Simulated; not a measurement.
# Mg2Ge (Fm-3m): in-plane stress against strain, fitted and tested on a withheld row

The database entry behind the starting cell differs from later determinations by our own check (0.1 to 0.3 % short, probably kX units), so it need not match the best structure at ambient conditions.

System: Mg2Ge (Fm-3m), 2 Mg and 1 Ge in the cell. From the study “Mg2Ge (Fm-3m): modes against biaxial strain in the (001) plane”.

Method: DFT PBEsol, scalar-relativistic, plane waves, PAW; PAW set soft_1. Settings shared by all rows: cutoff 420 eV, Gaussian occupations, smearing width 0.01 eV. The PAW files were made for PBE; the program adapts parts of them to the functional of the run, but their partial waves stay those of PBE, an approximation that was not tested in this session. Only the zone centre was solved, so an instability at another wavevector cannot show here.

Stress is positive in compression; energies are extrapolated to zero smearing, and E0 is that at rest; the edges not held and the atoms are relaxed in each cell; all runs use 12×12×12 k points and Gaussian smearing of 0.01 eV.

Results; the value marked ? is withheld:

| strain (%) | in-plane stress (GPa) |
| --- | --- |
| -4 | 5.86 |
| -3 | 4.23 |
| -2 | 2.71 |
| -1 | 1.32 |
| 0 | 0.01 |
| 1 | -1.21 |
| 2 | -2.33 |
| 3 | -3.38 |
| 4 | ? |

**Question.** Choose a law, fit it, and give the withheld in-plane stress (strain = 4 %).

**Law.** Hooke's law makes the stress proportional to the strain at first, and higher-order elasticity bends the line, so a cubic is fitted; stress is positive in compression. In symbols, σ = c0 + c1 x + c2 x² + c3 x³, x in %, with in-plane stress in GPa.

**Fit.** Least squares on 8 rows gives c0 = 0.0076407, c1 = -1.2569, c2 = 0.046342 and c3 = -0.0012879.

| strain (%) | computed | fit | computed − fit |
| --- | --- | --- | --- |
| -4 | 5.86 | 5.859 | 0.001 |
| -3 | 4.23 | 4.230 | 0.000 |
| -2 | 2.71 | 2.717 | -0.007 |
| -1 | 1.32 | 1.312 | 0.008 |
| 0 | 0.01 | 0.008 | 0.002 |
| 1 | -1.21 | -1.204 | -0.006 |
| 2 | -2.33 | -2.331 | 0.001 |
| 3 | -3.38 | -3.381 | 0.001 |

The slope at zero strain gives a biaxial modulus of −100 c1 = 126 GPa in the (001) plane.

**Prediction.** At strain = 4 % the law predicts -4.361 GPa. The computed value is -4.33 GPa, 0.031 above the prediction (0.7 % of it). The row lies beyond the fitted rows, so this is an extrapolation. The miss is 7.1 times the rms residual of the fit, 0.004.

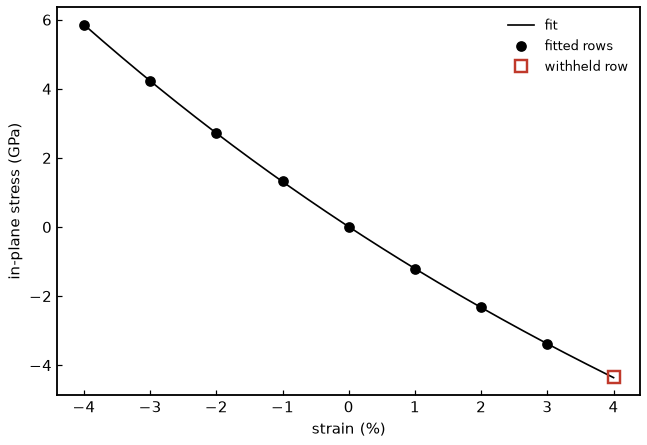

The rows, the fitted law and the withheld row.

Wall times in the study that this comes from, which may hold more runs than are used here (PBEsol, Mg2Ge, 3 atoms, cutoff 420 eV), all on 4 threads of AMD EPYC 9R14 (Zen 4), shared host:

| run | k-mesh | runs | wall time |
| --- | --- | --- | --- |
| cell relaxation | 10×10×10 | 1 | 2.3 s |
| cell relaxation | 12×12×12 | 9 | 2 to 7.9 s each |
| DFPT phonons | 12×12×12 | 9 | 9.7 to 30 s each |

[Hosts, paths, dates, database ids (printed as entryN), source tags and the programs' standing remarks are cut or masked in the printed files.]
